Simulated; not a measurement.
The system is CuAgO2, space group R-3m.

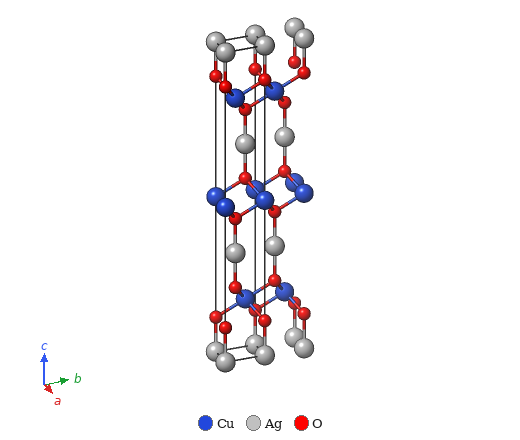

The structure (copper blue, silver light grey, oxygen red). 1×2×1 conventional cells are drawn. Some periodic images of atoms are drawn too.

```cif
data_structure
_symmetry_space_group_name_H-M 'P 1'
_symmetry_Int_Tables_number 1
_cell_length_a 6.4403
_cell_length_b 6.4403
_cell_length_c 6.4403
_cell_angle_alpha 27.295
_cell_angle_beta 27.295
_cell_angle_gamma 27.295
_cell_volume 49.57
loop_
_atom_site_label
_atom_site_type_symbol
_atom_site_fract_x
_atom_site_fract_y
_atom_site_fract_z
_atom_site_occupancy
Cu1 Cu 0.50000 0.50000 0.50000 1
Ag2 Ag 0.00000 0.00000 0.00000 1
O3 O 0.11120 0.11120 0.11120 1
O4 O 0.88880 0.88880 0.88880 1
```

Computed with an electronic-structure code: PBEsol with U = 6 eV on Cu d; plane-wave spin-polarised DFT, collinear, PAW, self-consistent single point; PAW set soft_1. Run with cutoff 420 eV, 10×10×10 k-mesh, Fermi-Dirac occupations, smearing width 0.05 eV, initial order ferro +, supercell matrix ([1, 0, 0], [0, 1, 0], [0, 0, 1]), start orbitals atoms, PAW set soft 1, starting moments 1 0 0 0 μB. The run is spin-polarised. Functional: PBEsol with U = 6 eV on Cu d. The cell is a database entry; whether it is the phase that this substance takes at low temperature was not checked, so the results belong to this structure alone. This state has no gap, for one spin at least.

**Question.** Predict the site moment.

The site moments add up to 1.72 μB, near the cell's 1.79 μB; the rest lies between the atoms. Symmetry leaves 3 kinds of site among the 4 atoms, and equivalent atoms carry values of equal size. Of the site moment by atom, the largest in size is 0.743 μB, on Cu1.

Site moment by atom:

```tsv
atom	site moment (μB)
Cu1	0.743
Ag2	0.065
O3	0.455
O4	0.455
```

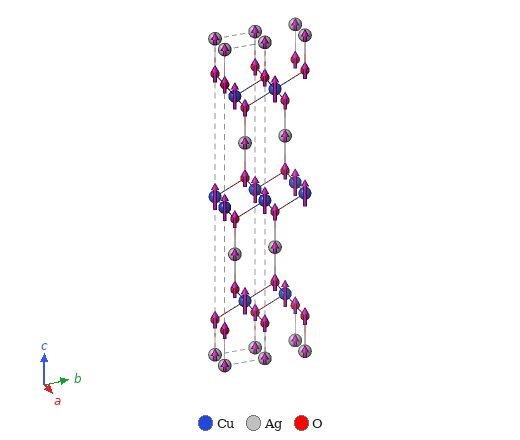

Site moment as arrows, the longest 0.743 μB. Up and down stand for the sign. Arrows give size and sign along the axis of quantisation, drawn up and down the page. Each arrow also spans its atom, so small moments look longer than they are. 1×2×1 conventional cells are drawn.

Measured cost: 6.8 s on 4 threads of Intel Xeon 6975P-C (Granite Rapids), shared host (SCF, PBEsol+U, spin-polarised, CuAgO2, 4 atoms, k-mesh 10×10×10, cutoff 420 eV).

[Logs and program files are shortened in this print: banners, set-up blocks, solver, clock and traceback lines can be left out without a mark of their own.]

[Logs are printed without paths, hosts, clocks, repeated set-up lines and the standing remarks that a program may print on its own settings, such as how far it seeks lower states.]

[Hosts, paths, dates, database ids (printed as entryN), source tags and the programs' standing remarks are cut or masked in the printed files.]

[Where a cell is said to come from a database of computed structures, the database is the Materials Project.]
